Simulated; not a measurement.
## Optical spectrum of GeSb2Te4, level by level

Aim: to see which settings the spectrum of GeSb2Te4 depends on, and what each costs.

Calculated with an electronic-structure code; DFT, PBE, plane-wave PAW, default files, scalar-relativistic, independent-particle optical response without local fields.

**1. Starting point**

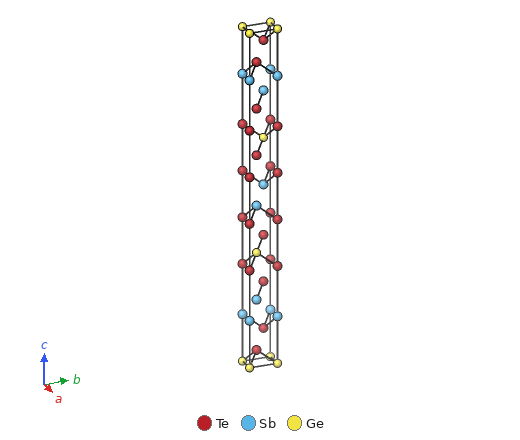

The cell as given, slightly off an axis (tellurium red, antimony blue, germanium yellow). This picture shows the conventional cell, with its axes. Bonds to atoms that aren't drawn are left out. Some periodic images of atoms are drawn too.

**2. Spectrum**

With the density converged, the vertical transitions are summed over the zone.

input.yaml

```yaml
crystal:
  lattice:
    - [2.1592890373, 1.246666107, 13.2280394098]
    - [-2.1592890373, 1.246666107, 13.2280394098]
    - [0.0, -2.4933322139, 13.2280394098]
  atoms:
    - { symbol: Te, position: [0.708972, 0.708972, 0.708972] }
    - { symbol: Te, position: [0.291028, 0.291028, 0.291028] }
    - { symbol: Te, position: [0.569683, 0.569683, 0.569683] }
    - { symbol: Te, position: [0.430317, 0.430317, 0.430317] }
    - { symbol: Sb, position: [0.859411, 0.859411, 0.859411] }
    - { symbol: Sb, position: [0.140589, 0.140589, 0.140589] }
    - { symbol: Ge, position: [0.0, 0.0, 0.0] }
kpoints:
  mp_grid: { grid: [6, 6, 6] }
scf:
  occupations: { method: fermi_dirac, width: 0.05 }
hamiltonian:
  xc: pbe
  pseudopotentials: { kind: paw }
output:
  optics:
    e_range: [0, 14]
    de: 0.05
    sigma: 0.1
    drude_damping: 0.03
    nscf_kmesh: { grid: [6, 6, 6] }
    bands: { spectra_wanted_up_to: 14 }
```

Launch:

```
$ dft run input.yaml --threads 4 --pin off --max-ram 8192MiB --backend cpu --events-out ev --progress --plain --runs-dir out
```

Numbers of over 12 decimals in the logs are rounded to 6 here.

Output:

```text
[...]
Crystal: 7 atoms, lattice volume = 213.652 Å³
Basis set: ecut = 420 eV, 4191 PW (Γ), FFT grids on a1−a3, a2−a3, a3
Bands: 65, of which v1, the nominal top of the filled ones, is band 54 counted from 1 (53 counted from 0)
[...]
Space group: R-3m (ITA 166), of the structure as read, at distance tolerance 6.0e-5 Å
k-points: 32 of 216
[...]
SCF 1 converged in 13 iterations: F = -45183.726345 eV  dr2 = 3.70e-12
[...]
SCF converged after 13 iterations
Free energy (F): -45183.726345 eV
[...]
Fermi energy:    9.421156 eV
[...]
(head of the table of spectra)
# intraband_term = drude
# n_periodic_directions = 3
# eps1_interband_at_0(xx yy zz xy xz yz) = 511.713128 511.713128 348.877230 0.000000 -0.000000 -0.000000
# eps1_interband_at_0_completed(xx yy zz) = 511.806545 511.806545 348.970634
# k_sum = mesh_cells
# eps2_relative_error = 0.0033
# drude_weight_relative_error = 0.0741
# eps1_interband_at_0_relative_error = 0.0152
# f_sum_interband_n_eff(xx yy zz) = 54.884244 54.884244 55.298935
# f_sum_interband_n_eff_momentum_only(xx yy zz) = 36.532330 36.532330 36.262659
# fermi_ev = 9.389240
# fermi_mp_grid = 6 6 6
# fermi_mp_shift = 0 0 0
# occupation_method = fermi_dirac
# smearing_width_ev = 5e-2
# drude_damping_ev = 3e-2
# drude_plasma_energy_squared_ev2(xx yy zz xy xz yz) = 6.106252 6.106252 3.846618 0.000000 -0.000000 -0.000000
# drude_plasma_energy_ev(xx yy zz) = 2.471083 2.471083 1.961280
# f_sum_intraband_n_eff(xx yy zz) = 0.946167 0.946167 0.596035
# f_sum_n_eff(xx yy zz) = 55.830411 55.830411 55.894971 of n_electrons = 108.000000
```

Run time: 18 min. Hardware: 4 threads of Arm Neoverse V1, shared host; peak memory 2.6 GiB; 56 min of CPU time.

Numbers from this step:

| Quantity | Value |
| --- | --- |
| main peak of the optical conductivity above 1 eV, first axis | 6.728 eV |
| Drude plasma energy, first axis | 2.471 eV |
| bands summed | 128 |
| spectra valid up to | 20.44 eV |
| program's estimate of the k-sum error in Im epsilon | 0.33 % |
| electrons in the f-sum | 55.83 |

The Im ε has structure finer than the step of the table below, so its rows give means over 1 eV, whole bins alone (the curve runs from 0.3 to 14 eV). Peaks (eV: height): E ∥ x or y 0.5: 527; E ∥ z 0.6: 580.

Im ε against photon energy; means over each step:

```csv
photon energy (eV),E ∥ x or y,E ∥ z
1,149,200
2,7.04,8.85
3,3.71,2.55
4,3.13,2.32
5,2.25,1.70
6,5.59,4.18
7,5.62,5.38
8,3.00,2.91
9,1.78,1.60
10,1.21,1.11
11,0.948,0.918
12,0.784,0.786
13,0.707,0.668
```

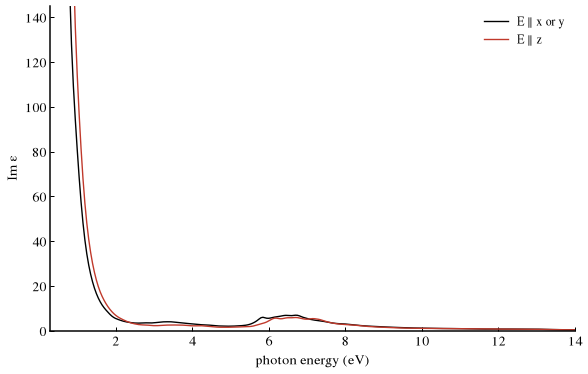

Im ε, plotted against photon energy.

**3. Functional LDA**

Another local or semilocal functional on the same cell shows how much of the result is the choice of functional.

This step: DFT, LDA, plane-wave PAW, default files, scalar-relativistic, independent-particle optical response without local fields.

Edit input.yaml of step 2 so:

```diff
@@ -18,3 +18,3 @@
 hamiltonian:
-  xc: pbe
+  xc: lda
   pseudopotentials: { kind: paw }
```

Output:

```text
[...]
Crystal: 7 atoms, lattice volume = 213.652 Å³
Basis set: ecut = 420 eV, 4191 PW (Γ), FFT grids on a1−a3, a2−a3, a3
Bands: 65, of which v1, the nominal top of the filled ones, is band 54 counted from 1 (53 counted from 0)
[...]
k-points: 32 of 216
[...]
SCF 1 converged in 13 iterations: F = -44196.020729 eV  dr2 = 7.28e-12
[...]
SCF converged after 13 iterations
Free energy (F): -44196.020729 eV
[...]
Fermi energy:    9.080418 eV
[...]
(head of the table of spectra)
# intraband_term = drude
# n_periodic_directions = 3
[...]
# eps1_interband_at_0_completed(xx yy zz) = 523.533433 523.533433 359.397102
# k_sum = mesh_cells
# eps2_relative_error = 0.0029
# drude_weight_relative_error = 0.0680
# eps1_interband_at_0_relative_error = 0.0146
# f_sum_interband_n_eff(xx yy zz) = 55.014740 55.014740 55.420781
# f_sum_interband_n_eff_momentum_only(xx yy zz) = 36.448497 36.448497 36.250649
# fermi_ev = 9.050865
# fermi_mp_grid = 6 6 6
# fermi_mp_shift = 0 0 0
# occupation_method = fermi_dirac
# smearing_width_ev = 5e-2
# drude_damping_ev = 3e-2
[...]
# drude_plasma_energy_ev(xx yy zz) = 2.452846 2.452846 1.963149
# f_sum_intraband_n_eff(xx yy zz) = 0.932253 0.932253 0.597172
# f_sum_n_eff(xx yy zz) = 55.946993 55.946993 56.017953 of n_electrons = 108.000000
```

Wall time 18 min (4 threads); peak memory 2.6 GiB; 58 min of CPU time.

This step gave:

- main peak of the optical conductivity above 1 eV, first axis: 6.710 eV
- Drude plasma energy, first axis: 2.453 eV
- spectra valid up to: 20.46 eV
- program's estimate of the k-sum error in Im epsilon: 0.29 %
- electrons in the f-sum: 55.95

The Im ε, E ∥ x or y has structure finer than the step of the table below, so its rows give means over 1 eV, whole bins alone (the curve runs from 0.3 to 14 eV). Peaks (eV: height): base run 0.5: 527; functional LDA 0.5: 561.

The runs together, line E ∥ x or y. Im ε, E ∥ x or y against photon energy; means over each step:

```csv
photon energy (eV),base run,functional LDA
1,149,148
2,7.04,6.48
3,3.71,3.64
4,3.13,3.01
5,2.25,2.17
6,5.59,5.56
7,5.62,5.60
8,3.00,3.01
9,1.78,1.77
10,1.21,1.21
11,0.948,0.948
12,0.784,0.788
13,0.707,0.722
```

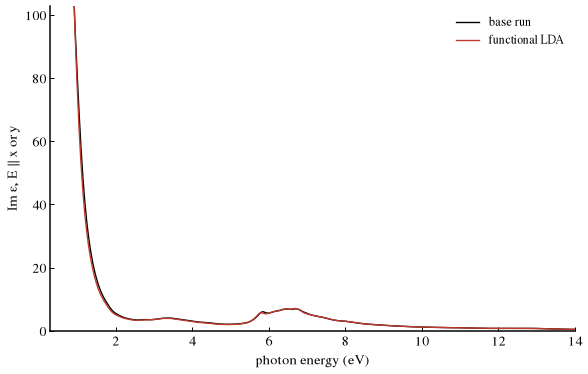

Im ε, E ∥ x or y, plotted against photon energy.

The conductivity's main peak above 1 eV goes from 6.73 to 6.71 eV and the Drude plasma energy along the first axis goes from 2.47 to 2.45 eV, at about the same cost.

**4. Functional r2SCAN**

The geometry of step 2 again, with the functional and the cutoff changed.

One rung up from the GGA: a meta-GGA.

This step: DFT, r2SCAN, plane-wave PAW, default files, scalar-relativistic, independent-particle optical response without local fields.

Edit input.yaml of step 3 so:

```diff
@@ -18,3 +18,3 @@
 hamiltonian:
-  xc: lda
+  xc: r2scan
   pseudopotentials: { kind: paw }
```

Total energies of two functionals don't compare. The cutoff isn't typed and follows the default for these files.

Output:

```text
[...]
Crystal: 7 atoms, lattice volume = 213.652 Å³
Basis set: ecut = 500 eV, 5383 PW (Γ), FFT grids on a1−a3, a2−a3, a3, exchange–correlation on 128×128×400 points (64 copies of the dense FFT grid, shifted against one another)
Bands: 65, of which v1, the nominal top of the filled ones, is band 54 counted from 1 (53 counted from 0)
[...]
k-points: 32 of 216
[...]
SCF 1 converged in 13 iterations: F = -45280.092763 eV  dr2 = 6.63e-12
[...]
SCF converged after 13 iterations
Free energy (F): -45280.092763 eV
[...]
Fermi energy:    9.328754 eV
[...]
(head of the table of spectra)
# intraband_term = drude
# n_periodic_directions = 3
[...]
# eps1_interband_at_0_completed(xx yy zz) = 471.400006 471.400006 313.511855
# k_sum = mesh_cells
# eps2_relative_error = 0.0019
# drude_weight_relative_error = 0.0960
# eps1_interband_at_0_relative_error = 0.0138
# f_sum_interband_n_eff(xx yy zz) = 57.754650 57.754650 58.220755
# f_sum_interband_n_eff_momentum_only(xx yy zz) = 34.873727 34.873727 34.436689
# fermi_ev = 9.292385
# fermi_mp_grid = 6 6 6
# fermi_mp_shift = 0 0 0
# occupation_method = fermi_dirac
# smearing_width_ev = 5e-2
# drude_damping_ev = 3e-2
[...]
# drude_plasma_energy_ev(xx yy zz) = 2.556943 2.556943 1.987656
# f_sum_intraband_n_eff(xx yy zz) = 1.013060 1.013060 0.612175
# f_sum_n_eff(xx yy zz) = 58.767711 58.767711 58.832930 of n_electrons = 108.000000
```

It took 26 min on 4 threads; peak memory 3.2 GiB.

Read-outs, printed or worked out from the files:

```
main peak of the optical conductivity above 1 eV, first axis : 7.307 eV
Drude plasma energy, first axis                              : 2.557 eV
spectra valid up to                                          : 21.61 eV
program's estimate of the k-sum error in Im epsilon          : 0.19 %
electrons in the f-sum                                       : 58.77
```

The Im ε, E ∥ x or y has structure finer than the step of the table below, so its rows give means over 1 eV, whole bins alone (the curve runs from 0.3 to 14 eV). Peaks (eV: height): base run 0.5: 527; functional r2SCAN 0.6: 428.

The runs together, line E ∥ x or y. Table of Im ε, E ∥ x or y by photon energy; means over each step:

```csv
photon energy (eV),base run,functional r2SCAN
1,149,154
2,7.04,9.87
3,3.71,3.66
4,3.13,3.48
5,2.25,2.21
6,5.59,3.33
7,5.62,5.85
8,3.00,3.96
9,1.78,2.30
10,1.21,1.46
11,0.948,1.08
12,0.784,0.868
13,0.707,0.771
```

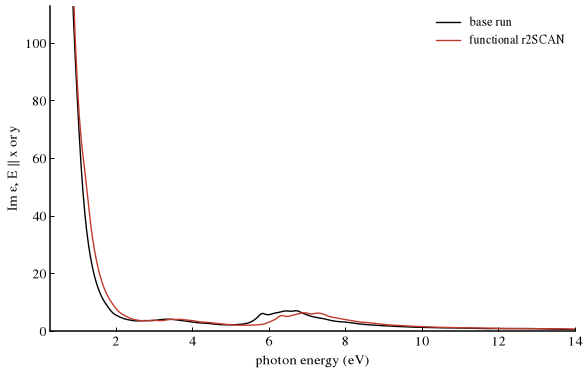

Im ε, E ∥ x or y against photon energy.

The conductivity's main peak above 1 eV goes from 6.73 to 7.31 eV and the Drude plasma energy along the first axis goes from 2.47 to 2.56 eV, at 1.5 times the base run's time.

**5. The ladder**

Times are for 4 threads of Arm Neoverse V1, shared host. The runs compared:

```csv
no.,run,"Drude plasma energy, first axis (eV)","main peak of the optical conductivity above 1 eV, first axis (eV)",time,memory (GiB)
1,spectrum,2.471,6.728,18 min,2.6
2,functional LDA,2.453,6.710,18 min,2.6
3,functional r2SCAN,2.557,7.307,26 min,3.2
```

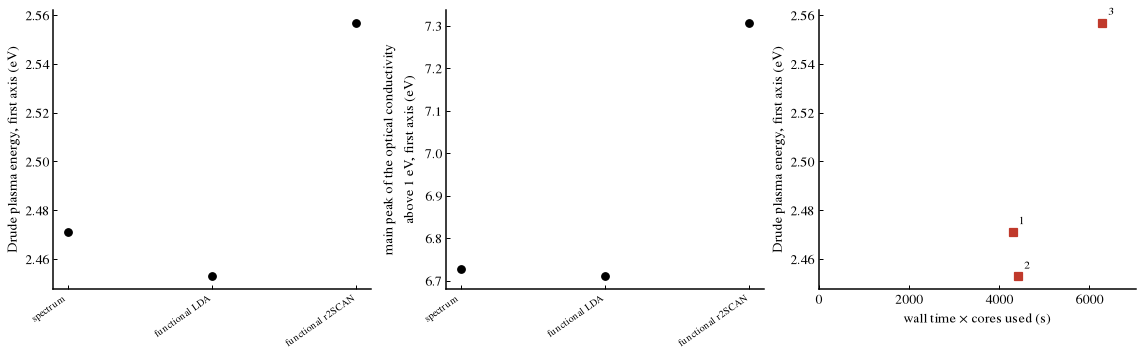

The series as plots; the last panel sets the first result against cost, with the runs numbered as in the table.

**6. Summary of results**

```yaml
main_peak_of_the_optical_conductivity_above_1_ev_first_axis: 6.73 eV
drude_plasma_energy_first_axis: 2.47 eV
```

**Reading.** The Drude plasma energy along the first axis moves most in “functional r2SCAN” (+3 %). It changes by under 1 % in “functional LDA”. Along x the bare Drude plasma energy is 2.5 eV; Re ε first rises through zero at 0.12 eV, far lower, because interband transitions screen the carriers. Im ε is 272 there, so the loss peak at that energy is weak. Across the runs of step 5 the Drude plasma energy, first axis runs from 2.45 eV (functional LDA) to 2.56 eV (functional r2SCAN). In the base run ε includes the program's bounded estimate of what the bands above those summed add. The carriers' damping of 0.03 eV is typed, not computed; at 0.8 eV the carriers give 0 % of Im ε along the first axis; the rest comes from the sum over bands, which at low energy also holds close bands and the noise of the mesh. Spin-orbit coupling is left out although heavy atoms are present. The Fermi-Dirac width of 0.05 eV acts as an electron temperature of 580 K in the carriers' term.

[Logs are printed without paths, hosts, clocks, repeated set-up lines and the standing remarks that a program may print on its own settings, such as how far it seeks lower states.]

[Hosts, paths, dates, database ids (printed as entryN), source tags and the programs' standing remarks are cut or masked in the printed files.]
